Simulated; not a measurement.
# Band structure of ZnO

A slab with the composition ZnO, 9.6 Å thick, a = 3.249 Å and b = 5.206 Å in the plane. These bands were taken from a PBE calculation by the program (a plane-wave cutoff of 650 eV and 10 × 6 × 1 k-points). Dots are the computed points. Zero is the top of the valence band.

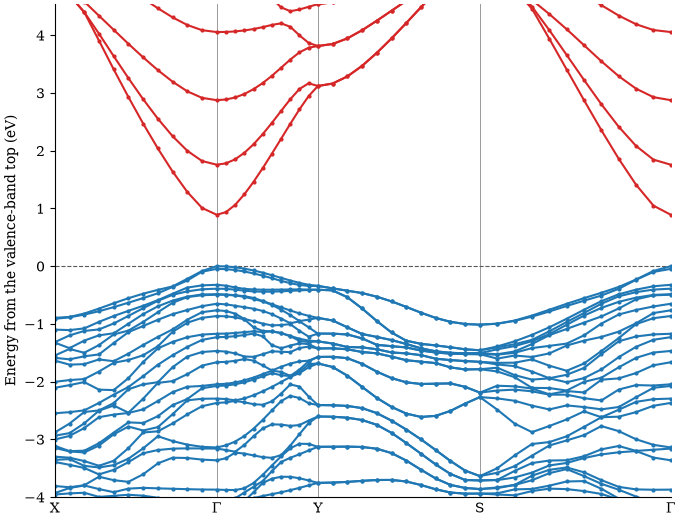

Both band edges lie at Γ on this path. The smallest gap on the path, 0.89 eV, is a vertical one to within 0.01 eV. PBE as a rule gives too small a gap, so the measured one is probably larger.

Cost of the run (SCF, fields at the nuclei and bands, PBE, ZnO, 16 atoms, k-mesh 10×6×1, cutoff 650 eV): 1.8 min of wall time on 4 threads of Intel Xeon Platinum 8488C (Sapphire Rapids), shared host.
